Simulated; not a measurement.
InP: single-point calculation

- system: InP (F-43m, 2 atoms in the cell)
- method: DFT PBEsol, scalar-relativistic, plane waves, PAW, no spin polarisation

The structure derives from an entry of the Crystallography Open Database. It belongs to a series of runs on one base structure; here: volume 25.391 Å³/atom. Figures and captions count atoms from 1; the log counts them from 0 in places.

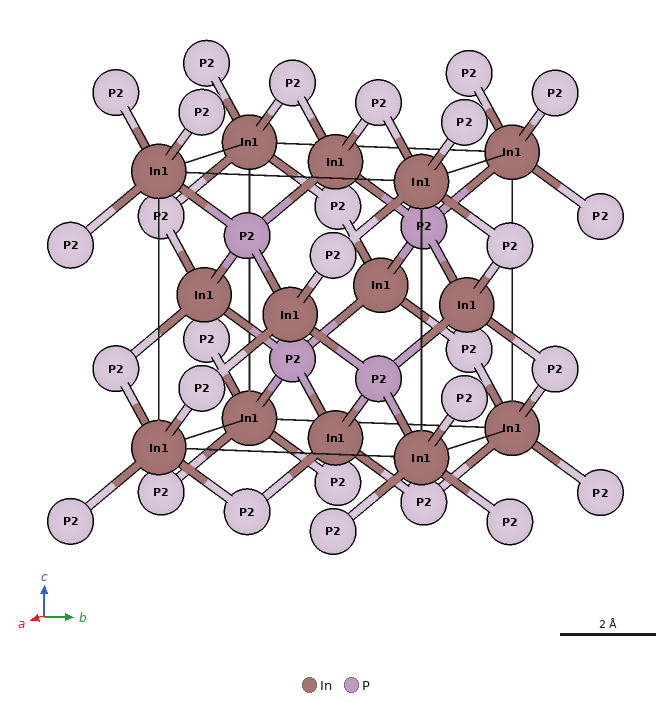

*The structure (ball-and-stick view of the cell 4 times as large as that of the calculation, set on its symmetry axes, seen slightly off an axis; neighbours outside the cell are drawn fainter; atoms are numbered from 1 in the order of the input).*

Near neighbours in the crystal (not all of them lie inside the picture): In has 4 P at 2.55 Å; P has 4 In at 2.55 Å.

Key numbers:

- outcome: converged
- space group (tolerance 0.01 Å): F-43m (216)
- electrons treated: 18
- free energy: −6265.8670 eV
- Fermi energy: 7.067 eV
- gap on the k-point mesh: 0.57 eV
- pressure: 0.00 GPa
- largest force (length of the vector): under 0.001 eV/Å
- hardware: 8 threads of AMD EPYC (Zen 5), 64 GiB of memory available, shared host
- peak memory: 0.45 GiB

Input file:
```yaml
crystal:
  lattice:
    - [0.0, 2.9391889243, 2.9391889243]
    - [2.9391889243, 0.0, 2.9391889243]
    - [2.9391889243, 2.9391889243, 0.0]
  atoms:
    - { symbol: In, position: [0.0, 0.0, 0.0] }
    - { symbol: P, position: [0.75, 0.75, 0.75] }
basis:
  ecutwfc: 420
  ecutrho_ratio: 4
kpoints:
  mp_grid: { grid: [10, 10, 10] }
hamiltonian:
  xc: pbesol
scf:
  occupations: { method: gaussian, width: 0.05 }
output:
  forces: true
  stress: true
  eigenvalues: true
```

Command:
```bash
dft run input.yaml --threads 8 --pin off --max-ram 15360MiB --backend cpu --events-out ev --progress --plain --runs-dir out
```

Output:
```
Engine: dft, x86_64-unknown-linux-gnu
Pseudopotentials: kind: paw
Pseudopotential: In, paw, valence charge 13, recommended cutoff 420 eV (normal), In.paw
Pseudopotential: P, paw, valence charge 5, recommended cutoff 420 eV (normal), P.paw
Functional definition: PBEsol
  exchange = pbesol_x
  correlation = pbesol_c
Crystal: 2 atoms, lattice volume = 50.782 Å³
Basis set: ecut = 420 eV, 965 PW (Γ), exchange–correlation on 60×60×60 points (8 copies of the dense FFT grid, shifted against one another)
Bands: 13, of which v1, the nominal top of the filled ones, is band 9 counted from 1 (8 counted from 0)
Symmetry: 24 space group operations
Space group: F-43m (ITA 216), of the structure as read, at distance tolerance 3.7e-5 Å
k-points: 47 of 1000 (time reversal used)
Non-local potential: In, projectors of the file, l = 0: 2, l = 1: 2, l = 2: 2, l = 3: 2
Non-local potential: P, projectors of the file, l = 0: 2, l = 1: 2, l = 2: 2
PAW form: soft (Blöchl's): semilocal exchange-correlation on the pseudo side does not see the compensation charge
PAW frozen core: In, regenerated for the run's functional, and the local potential with it (the file was generated under x = pbe(κ = 0.804, μ = 0.2195149727645171), c = pbe(β = 0.06672455060314922))
PAW frozen core: P, regenerated for the run's functional, and the local potential with it (the file was generated under x = pbe(κ = 0.804, μ = 0.2195149727645171), c = pbe(β = 0.06672455060314922))
PAW one-centre angular grid: In, 590 points (default); XC on 64 Gauss nodes
PAW one-centre angular grid: P, 110 points (default); XC on 64 Gauss nodes
Initial density: superposition of atomic densities (neutral atoms: chi_scale 0, normalization atom), corrected by the library's trained network
Initial wavefunctions: pseudopotential atomic-orbital guess
Functional: x = pbesol(κ = 0.804, μ = 0.12345679012345678), c = pbesol(β = 0.046)
SCF iter   1: F=—  HF=-6265.876852 eV  |F-HF|=—  |Δ(HF+E_count)|=         —  Δρ=5.44e-3  dr2=2.69e-2  ethr=1.77e-3  ⟨swp⟩=6.4  Hψ=4102  notcnv=0
preconditioner: auto → none  [insulator: Δε(μ)=0.525 eV  Ē_g=14.593 eV  σ=0.050 eV  W_gap=1.00  n_scr=14 (ndim 8)  ℏωp=22.1 eV  f_vac=0.021  D(μ)=0.00/eV (n_scr^D=0)  ε∞_Penn≈3.3]
SCF iter   2: F=—  HF=-6265.867331 eV  |F-HF|=—  |Δ(HF+E_count)|=   9.52e-3  Δρ=1.81e-3  dr2=1.54e-3  ethr=1.49e-4  ⟨swp⟩=2.6  Hψ=1342  notcnv=0
SCF iter   3: F=—  HF=-6265.866957 eV  |F-HF|=—  |Δ(HF+E_count)|=   3.74e-4  Δρ=5.14e-4  dr2=1.60e-4  ethr=8.53e-6  ⟨swp⟩=2.0  Hψ=1105  notcnv=0
SCF iter   4: F=—  HF=-6265.866975 eV  |F-HF|=—  |Δ(HF+E_count)|=   1.79e-5  Δρ=2.45e-4  dr2=3.08e-5  ethr=8.90e-7  ⟨swp⟩=2.0  Hψ=719  notcnv=0
SCF iter   5: F=—  HF=-6265.866988 eV  |F-HF|=—  |Δ(HF+E_count)|=   1.33e-5  Δρ=4.54e-5  dr2=1.50e-6  ethr=1.71e-7  ⟨swp⟩=2.1  Hψ=759  notcnv=0
SCF iter   6: F=-6265.866988 eV  HF=-6265.866988 eV  |F-HF|=3.51e-9  |Δ(HF+E_count)|=   2.87e-7  Δρ=4.32e-6  dr2=7.71e-9  ethr=5.56e-10  ⟨swp⟩=5.3  Hψ=3365  notcnv=0
SCF 1 converged in 6 iterations: F = -6265.866988 eV  dr2 = 7.71e-9
  greatest PAW one-centre occupation: 0.981 electrons in one spin orbital (limit 2), on the In atom at site 0 (counted from 0), in its partial waves of l = 2
```

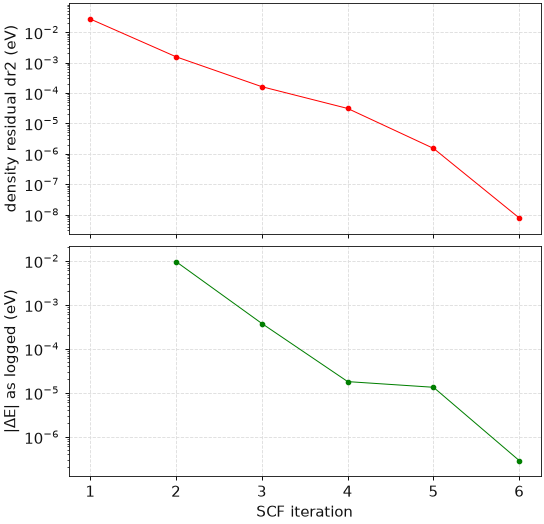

*Convergence of the self-consistent field: density residual dr2 and size of the energy change against the SCF iteration.*

The residual falls at every step.

```
SCF converged after 6 iterations
Free energy (F): -6265.866988 eV
Harris-Foulkes:  -6265.866988 eV  (|F-HF|=3.51e-9)
Internal energy: -6265.866988 eV  (E = F + TS)
E sigma→0 (E₀):  -6265.866988 eV
Fermi energy:    7.067261 eV
--- Per-component energies (eV) ---
  E_band       = -55.545461
  E_kinetic    = 313.352028
  E_local      = -1404.382322  (includes V_loc(G=0)·N_el)
  E_nonlocal   = 402.764264
  E_hartree    = 552.281034
  E_xc         = -274.037073
  E_vxc        = -160.068372  (∫ρ·V_xc dr)
  E_paw        = -4639.027357  (= ΣΔE_a)
  E_vpaw       = -311.773772  (= ΣTr[D̂ρ^β])
  E_aug_tail   = 0.000029  (compensation charges beyond the density's cutoff)
  E_ewald      = -1217.099589
  E_core_change = 0.281999  (= ΣΔE_core)
  E_smearing   = -0.000000  (= −TS)
  E_closure    = 0.000000  (closes the sum)
  Σ components = -6265.866988   (vs F -6265.866988, Δ=0.00e0)
--- Forces (eV/Å), atoms counted from 1 ---
  atom   1  In    -0.00000000     0.00000000    -0.00000000
  atom   2  P      0.00000000    -0.00000000     0.00000000
  max |Σ_I F_I| component: 7.40e-17 eV/Å
--- Stress (GPa, compression-positive) ---
       -0.000000       0.000000      -0.000000
       -0.000000      -0.000000       0.000000
       -0.000000       0.000000      -0.000000
  P = ⅓ Tr σ = -0.0000 GPa (-0.000 kbar)
--- Band table (eV; the first three rows and the last of 47) ---
  k-point 0: bands = ["-7.3600", "-7.3600", "-7.3600", "-7.2089", "-7.2089", "-4.7041", "6.7803", "6.7803", "6.7803", "7.3495", "10.7929", "10.7929", "10.7929"]
  k-point 1: bands = ["-7.3722", "-7.3551", "-7.3551", "-7.2090", "-7.2090", "-4.5898", "5.5850", "6.6557", "6.6557", "8.1724", "10.8478", "10.9799", "10.9799"]
  k-point 2: bands = ["-7.4030", "-7.3434", "-7.3434", "-7.2080", "-7.2080", "-4.2614", "4.0561", "6.3735", "6.3735", "8.5022", "11.3536", "11.3536", "11.4542"]
  k-point 46: bands = ["-7.5129", "-7.2964", "-7.2650", "-7.2329", "-7.1914", "-2.2607", "1.1421", "3.8735", "3.9055", "10.4684", "10.7339", "12.8128", "13.2430"]
```

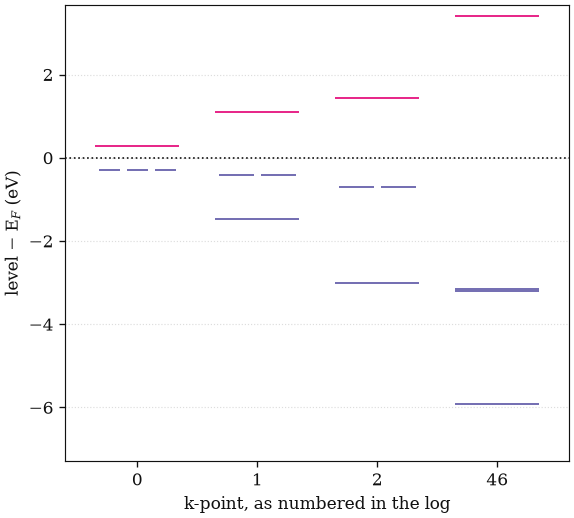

*Kohn–Sham levels near the Fermi level (dotted) at the few k-points that the log prints; levels within 0.02 eV of each other stand side by side.*

Among these points the highest filled and lowest empty levels are 0.57 eV apart, which is the gap on the mesh.

Time and hardware: the PBEsol single point behind this (2 atoms in its input) took 0.28 s of wall time on 8 threads of AMD EPYC 9R45 (Zen 5). The machine was shared, so the time is rough. The program was a development build.
